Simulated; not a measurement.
**Atomic calculation, with input and output: Pb⁴⁺**

- system: the Pb⁴⁺ ion in the configuration [Xe] 4f14 5d9 6s1 (5d3/2: 4, 5d5/2: 5).
- method: Dirac Kohn-Sham, relativistic LDA (MacDonald-Vosko exchange, VWN5 correlation), spin-unpolarised, spherical densities, finite nucleus (the in-house radial solver)

### Input
```
Z 82
configuration [Xe] 4f14 5d4 5d5 6s1
relativity Dirac
functional lda_x_rel,vwn5
spin unpolarised
j_filling energy
nucleus finite rms 5.5012 fm
c 137.035999084
```

Energies in input and log are in hartree, lengths in bohr (the nuclear radius in fm).

### Log
```
1s1/2   1   2.0000       -3208.97852060
2s1/2   1   2.0000        -575.59145125
2p1/2   1   2.0000        -553.47336087
2p3/2   1   4.0000        -474.14534746
3s1/2   1   2.0000        -139.53795870
3p1/2   1   2.0000        -129.43089039
3p3/2   1   4.0000        -111.71185470
3d3/2   1   4.0000         -94.91657525
3d5/2   1   6.0000         -91.12195967
4s1/2   1   2.0000         -32.87868483
4p1/2   1   2.0000         -28.48145959
4p3/2   1   4.0000         -24.13172886
4d3/2   1   4.0000         -16.91375635
4d5/2   1   6.0000         -16.09712010
4f5/2   1   6.0000          -6.70762967
4f7/2   1   8.0000          -6.52256373
5s1/2   1   2.0000          -6.94657974
5p1/2   1   2.0000          -5.42902754
5p3/2   1   4.0000          -4.59680768
5d3/2   1   4.0000          -2.46293490
5d5/2   1   5.0000          -2.35875866
6s1/2   1   1.0000          -1.84134726
Etot -20863.014393256468
Ekin 24158.060966837904
Encl -52614.100082534125
Eh 7925.361697814247
Exc -332.336975374491
err 1.2918409025405451e-08
it 14
```

### Orbitals

| orbital | occupation | energy (eV) | ⟨r⟩ (bohr) | outer maximum (bohr) |
| --- | --- | --- | --- | --- |
| 1s | 2 | −87320.8 | 0.01613 | 0.00990 |
| 2s | 2 | −15662.6 | 0.06720 | 0.0576 |
| 2p1/2 | 2 | −15060.8 | 0.05510 | 0.0422 |
| 2p3/2 | 4 | −12902.2 | 0.06397 | 0.0498 |
| 3s | 2 | −3797.0 | 0.1746 | 0.162 |
| 3p1/2 | 2 | −3522.0 | 0.1649 | 0.151 |
| 3p3/2 | 4 | −3039.8 | 0.1811 | 0.166 |
| 3d3/2 | 4 | −2582.8 | 0.1572 | 0.129 |
| 3d5/2 | 6 | −2479.6 | 0.1621 | 0.133 |
| 4s | 2 | −894.675 | 0.3854 | 0.364 |
| 4p1/2 | 2 | −775.020 | 0.3863 | 0.361 |
| 4p3/2 | 4 | −656.658 | 0.4209 | 0.393 |
| 4d3/2 | 4 | −460.247 | 0.4251 | 0.384 |
| 4d5/2 | 6 | −438.025 | 0.4362 | 0.393 |
| 5s | 2 | −189.026 | 0.8532 | 0.790 |
| 4f5/2 | 6 | −182.524 | 0.4504 | 0.347 |
| 4f7/2 | 8 | −177.488 | 0.4567 | 0.352 |
| 5p1/2 | 2 | −147.731 | 0.9088 | 0.827 |
| 5p3/2 | 4 | −125.086 | 0.9972 | 0.904 |
| 5d3/2 | 4 | −67.020 | 1.221 | 1.04 |
| 5d5/2 | 5 | −64.185 | 1.259 | 1.07 |
| 6s | 1 | −50.106 | 1.991 | 1.83 |

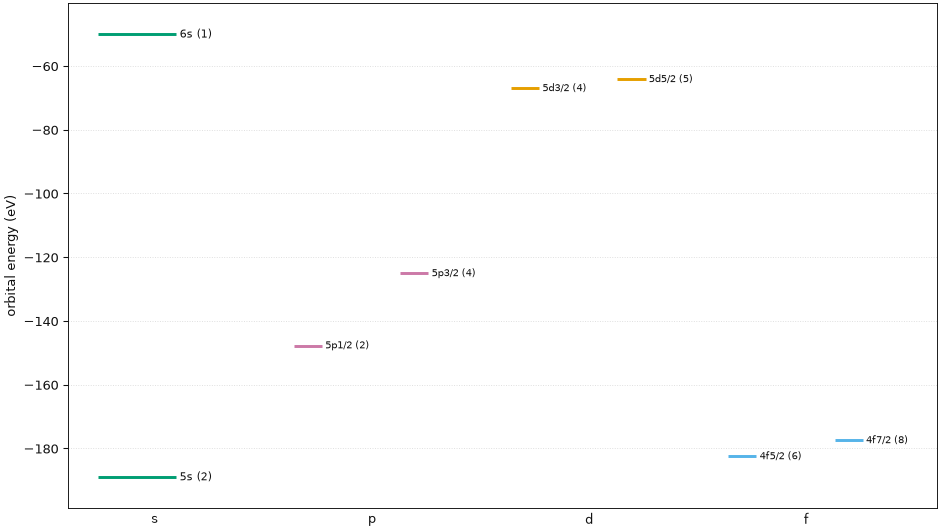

*The outer levels are drawn by angular momentum (occupations in brackets, the lower j at the left of each column).*

The highest occupied level is 6s at −50.1 eV. The highest 7 occupied levels, from the top down, are 6s (−50.1 eV), 5d5/2 (−64.2 eV), 5d3/2 (−67.0 eV), 5p3/2 (−125.1 eV), 5p1/2 (−147.7 eV), 4f7/2 (−177.5 eV), 4f5/2 (−182.5 eV). Spin-orbit splittings: 5d 2.83 eV, 5p 22.6 eV, 4f 5.04 eV.

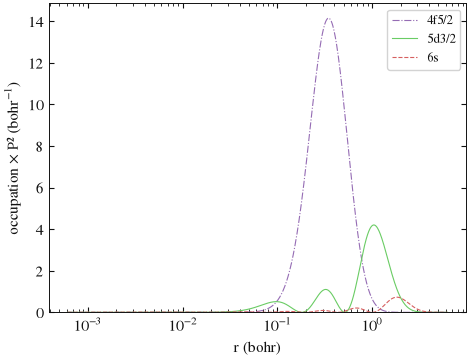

*The radial probability densities P² (large components) of 6s, 4f5/2 and 5d3/2, each times its occupation.*

4f5/2: outer maximum at 0.347 bohr, ⟨r⟩ = 0.450 bohr, 0 nodes, eigenvalue −182.5 eV; 5d3/2: outer maximum at 1.04 bohr, ⟨r⟩ = 1.22 bohr, 2 nodes, eigenvalue −67.0 eV; 6s: outer maximum at 1.83 bohr, ⟨r⟩ = 1.99 bohr, 5 nodes, eigenvalue −50.1 eV.

### Summary

| quantity | value |
| --- | --- |
| outcome | converged |
| total energy | −20863.0144 hartree |
| kinetic energy | 24158.0610 hartree |
| electron–nucleus energy | −52614.1001 hartree |
| Hartree energy | 7925.3617 hartree |
| exchange–correlation energy | −332.336975 hartree |
| radius at density 0.001 e/bohr³ | 3.24 bohr |
| SCF iterations | 14 |
| hardware | 1 CPU thread, shared host |

Timing: the run behind this took 0.29 s on one thread (processor not recorded).
